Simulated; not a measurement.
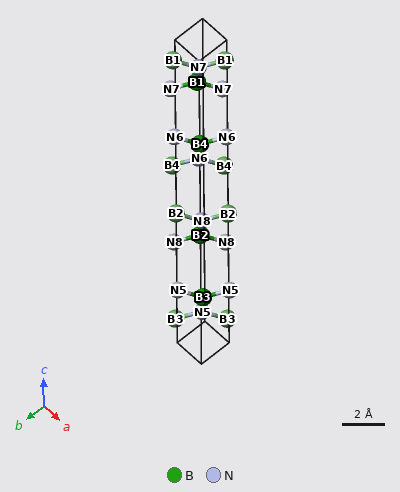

*The structure (ball-and-stick view of the cell of the calculation, set on other vectors, seen at an oblique angle; neighbours outside the cell are drawn fainter; atoms are numbered from 1 in the order of the input). An atom can appear more than once, as a periodic image.*

## Single-point calculation of BN

- system: BN (P-1, 8 atoms in the cell)
- method: DFT PBE, scalar-relativistic, plane waves, PAW, PAW set soft_1, no spin polarisation

The structure derives from an entry of the Crystallography Open Database. Figures and captions count atoms from 1; the log counts them from 0 in places.

Input file:
```yaml
crystal:
  lattice:
    - [-2.511619352, 0.0, 0.0]
    - [-1.255809676, -2.1751261634, 0.0]
    - [-0.2093016127, -0.3625210272, 16.8407423124]
  atoms:
    - { symbol: B, position: [0.3333333333, 0.1875, 0.875] }
    - { symbol: B, position: [0.3333333333, 0.2708333333, 0.375] }
    - { symbol: B, position: [0.6666666667, 0.6458333333, 0.125] }
    - { symbol: B, position: [0.6666666667, 0.5625, 0.625] }
    - { symbol: "N", position: [0.3333333333, 0.3125, 0.125] }
    - { symbol: "N", position: [0.3333333333, 0.2291666667, 0.625] }
    - { symbol: "N", position: [0.6666666667, 0.5208333333, 0.875] }
    - { symbol: "N", position: [0.6666666667, 0.6041666667, 0.375] }
basis:
  ecutwfc: 520.0
kpoints:
  mp_grid: { grid: [10, 10, 2] }
hamiltonian:
  xc: pbe
  pseudopotentials: { kind: paw, paw: { folder: soft_1 } }
scf:
  occupations: { method: gaussian, width: 0.05 }
output:
  forces: true
  stress: true
  eigenvalues: true
  write_density: true
  write_potential: true
  elf: true
  volumetric_format: npy
```

Machine: 2 threads of Arm Neoverse N1, 98 GiB of memory available, shared host.

Run as:
```bash
dft run input.yaml --threads 2 --pin off --max-ram 4096MiB --backend cpu --events-out ev --progress --plain --runs-dir out
```

Output:
```
Engine: dft, aarch64-unknown-linux-gnu
Pseudopotentials: kind: paw
Pseudopotential: B, paw, valence charge 3, recommended cutoff 420 eV (normal), [file]
Pseudopotential: N, paw, valence charge 5, recommended cutoff 420 eV (normal), [file]
Functional definition: PBE
  parameter kappa = 0.804
  parameter beta = 0.06672455060314922
  exchange = pbe_x(kappa = kappa, mu = beta*pi^2/3)
  correlation = pbe_c(beta = beta)
Crystal: 8 atoms, lattice volume = 92.002 Å³
Basis set: ecut = 520 eV, 2503 PW (Γ), exchange–correlation on 40×40×256 points (8 copies of the dense FFT grid, shifted against one another)
Bands: 24, of which v1, the nominal top of the filled ones, is band 16 counted from 1 (15 counted from 0)
Symmetry: 2 space group operations
Space group: P-1 (ITA 2), of the structure as read, at distance tolerance 4.5e-5 Å
k-points: 104 of 200
Non-local potential: B, projectors of the file, l = 0: 2, l = 1: 2, l = 2: 1
Non-local potential: N, projectors of the file, l = 0: 2, l = 1: 2, l = 2: 1
PAW form: soft (Blöchl's): semilocal exchange-correlation on the pseudo side does not see the compensation charge
PAW one-centre angular grid: B, 110 points (default); XC on 64 Gauss nodes
PAW one-centre angular grid: N, 110 points (default); XC on 64 Gauss nodes
Initial density: superposition of atomic densities (chi_scale 0.1, normalization cell, long waves kept (reshape's long-wave potential 0.03 eV rms))
Initial wavefunctions: pseudopotential atomic-orbital guess
Functional: x = pbe(κ = 0.804, μ = 0.2195149727645171), c = pbe(β = 0.06672455060314922)
SCF iter   1: F=—  HF=-2175.386872 eV  |F-HF|=—  |Δ(HF+E_count)|=         —  Δρ=1.29e-1  dr2=1.58e1  ethr=3.10e-3  ⟨swp⟩=6.5  Hψ=13080  notcnv=0
preconditioner: auto → none  [insulator: Δε(μ)=6.147 eV  Ē_g=16.857 eV  σ=0.050 eV  W_gap=1.00  n_scr=12 (ndim 8)  ℏωp=21.9 eV  f_vac=0.106  D(μ)=0.00/eV (n_scr^D=0)  ε∞_Penn≈2.7]
SCF iter   2: F=—  HF=-2170.323910 eV  |F-HF|=—  |Δ(HF+E_count)|=    5.06e0  Δρ=6.36e-2  dr2=2.05e0  ethr=3.10e-3  ⟨swp⟩=3.5  Hψ=6907  notcnv=0  defer=356
SCF iter   3: F=—  HF=-2169.788194 eV  |F-HF|=—  |Δ(HF+E_count)|=   5.36e-1  Δρ=2.07e-2  dr2=2.27e-1  ethr=3.10e-3  ⟨swp⟩=2.0  Hψ=4759  notcnv=0  defer=356
SCF iter   4: F=—  HF=-2169.760652 eV  |F-HF|=—  |Δ(HF+E_count)|=   2.75e-2  Δρ=7.01e-3  dr2=2.33e-2  ethr=7.09e-4  ⟨swp⟩=3.0  Hψ=4148  notcnv=0  defer=356
SCF iter   5: F=—  HF=-2169.760820 eV  |F-HF|=—  |Δ(HF+E_count)|=   1.68e-4  Δρ=9.90e-4  dr2=4.42e-4  ethr=7.29e-5  ⟨swp⟩=2.9  Hψ=4049  notcnv=0  defer=356
SCF iter   6: F=—  HF=-2169.760924 eV  |F-HF|=—  |Δ(HF+E_count)|=   1.04e-4  Δρ=9.80e-5  dr2=6.05e-6  ethr=1.38e-6  ⟨swp⟩=2.7  Hψ=3920  notcnv=0  defer=356
SCF iter   7: F=—  HF=-2169.760962 eV  |F-HF|=—  |Δ(HF+E_count)|=   3.75e-5  Δρ=3.23e-5  dr2=7.69e-7  ethr=1.89e-8  ⟨swp⟩=2.0  Hψ=3902  notcnv=0  defer=356
SCF iter   8: F=-2169.760962 eV  HF=-2169.760962 eV  |F-HF|=2.29e-9  |Δ(HF+E_count)|=   9.81e-8  Δρ=3.76e-6  dr2=9.57e-9  ethr=3.13e-10  ⟨swp⟩=17.3  Hψ=22434  notcnv=0
SCF 1 converged in 8 iterations: F = -2169.760962 eV  dr2 = 9.57e-9
  greatest PAW one-centre occupation: 0.798 electrons in one spin orbital (limit 2), on the N atom at site 6 (counted from 0), in its partial waves of l = 0
SCF converged after 8 iterations
Free energy (F): -2169.760962 eV
Harris-Foulkes:  -2169.760962 eV  (|F-HF|=2.29e-9)
Internal energy: -2169.760962 eV  (E = F + TS)
E sigma→0 (E₀):  -2169.760962 eV
Fermi energy:    4.610010 eV
--- Per-component energies (eV) ---
  E_band       = -148.230606
  E_kinetic    = 723.055187
  E_local      = -1872.784042  (includes V_loc(G=0)·N_el)
  E_nonlocal   = 172.335619
  E_hartree    = 688.382197
  E_xc         = -367.147558
  E_vxc        = -452.685638  (∫ρ·V_xc dr)
  E_paw        = -827.947905  (= ΣΔE_a)
  E_vpaw       = -94.919004  (= ΣTr[D̂ρ^β])
  E_aug_tail   = -0.000111  (compensation charges beyond the density's cutoff)
  E_ewald      = -685.654350
  E_smearing   = -0.000000  (= −TS)
  E_closure    = -0.000000  (closes the sum)
  Σ components = -2169.760962   (vs F -2169.760962, Δ=0.00e0)
--- Forces (eV/Å), atoms counted from 1 ---
  atom   1  B     -0.00002168    -0.00046618    -0.00060465
  atom   2  B      0.00000016    -0.00000264     0.00000616
  atom   3  B      0.00002168     0.00046618     0.00060465
  atom   4  B     -0.00000016     0.00000264    -0.00000616
  atom   5  N      0.00087789     0.00039366     0.00014242
  atom   6  N      0.00000037    -0.00000235    -0.00001558
  atom   7  N     -0.00087789    -0.00039366    -0.00014242
  atom   8  N     -0.00000037     0.00000235     0.00001558
  max |Σ_I F_I| component: 3.40e-20 eV/Å
--- Stress (GPa, compression-positive) ---
       -0.016021       0.001156       0.006594
        0.001156      -0.022450       0.006291
        0.006594       0.006291       0.035449
  P = ⅓ Tr σ = -0.0010 GPa (-0.010 kbar)
--- Band table (eV; the first three rows and the last of 104) ---
  k-point 0: bands = ["-15.1509", "-15.1324", "-15.1324", "-15.1137", "-2.9980", "-2.7292", "-2.7292", "-2.4302", "1.1308", "1.1309", "1.1317", "1.1320", "1.1320", "1.1321", "1.1330", "1.1332", "6.8585", "8.1129", "8.1135", "10.1565", "12.4429", "14.0140", "14.0153", "14.0195"]
  k-point 1: bands = ["-15.1455", "-15.1455", "-15.1192", "-15.1192", "-2.9220", "-2.9219", "-2.5215", "-2.5214", "1.1310", "1.1311", "1.1311", "1.1314", "1.1325", "1.1328", "1.1329", "1.1329", "7.1955", "7.1960", "9.3467", "9.3474", "13.1358", "13.1370", "14.0157", "14.0158"]
  k-point 2: bands = ["-14.9597", "-14.9422", "-14.9412", "-14.9236", "-2.7371", "-2.4802", "-2.4658", "-2.1794", "0.3431", "0.3460", "0.3467", "0.3482", "0.7706", "0.7720", "0.7722", "0.7735", "7.1985", "8.3803", "8.4532", "10.3118", "12.7430", "13.6833", "13.7029", "13.8895"]
  k-point 103: bands = ["-12.0783", "-12.0763", "-12.0742", "-12.0721", "-6.3750", "-6.3707", "-6.3702", "-6.3660", "-1.6454", "-1.6452", "-1.6419", "-1.6416", "1.4967", "1.5223", "1.6338", "1.6615", "7.0979", "7.1935", "7.3291", "7.4277", "12.0027", "12.0216", "12.2900", "12.3116"]
```

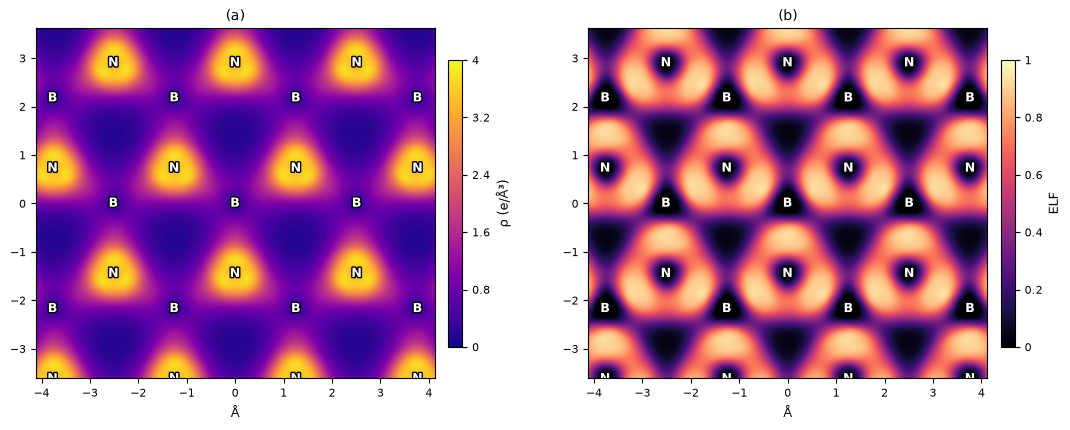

*(a) valence electron density; (b) electron localisation function on the (001) plane of the conventional cell.*

The section cuts through B and N sites. B–N (1.45 Å): ρ is about 1.8 e/Å³ halfway; the ELF peaks at about 0.95 between the atoms (a shared but strongly polarised pair). Away from the nuclei the density in this plane falls to 0.14 e/Å³ at its lowest. The fields are those of the smooth PAW valence density.

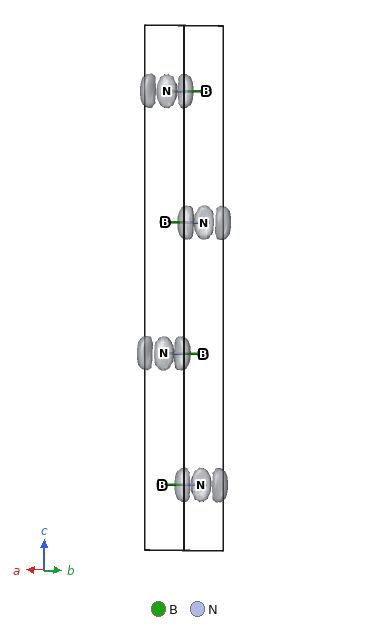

*Isosurface of the electron localisation function at 0.85 (grey), seen along [110]. Only the valence region is drawn (cores and ρ < 0.01 e/Å³ removed). Sticks mark near contacts. The outline is the cell set on symmetry axes.*

Values along the shortest contacts: B–N (1.45 Å): the ELF peaks at about 0.95 between the atoms, which marks a polar covalent bond.

Key numbers:

- outcome: converged
- space group (tolerance 0.01 Å): P-1 (2)
- electrons treated: 32
- free energy: −2169.7610 eV
- Fermi energy: 4.610 eV
- gap on the k-point mesh: 4.50 eV
- pressure: 0.00 GPa
- largest force (length of the vector): 0.001 eV/Å
- wall time: 25 s (CPU time 49 s)
- peak memory: 0.51 GiB
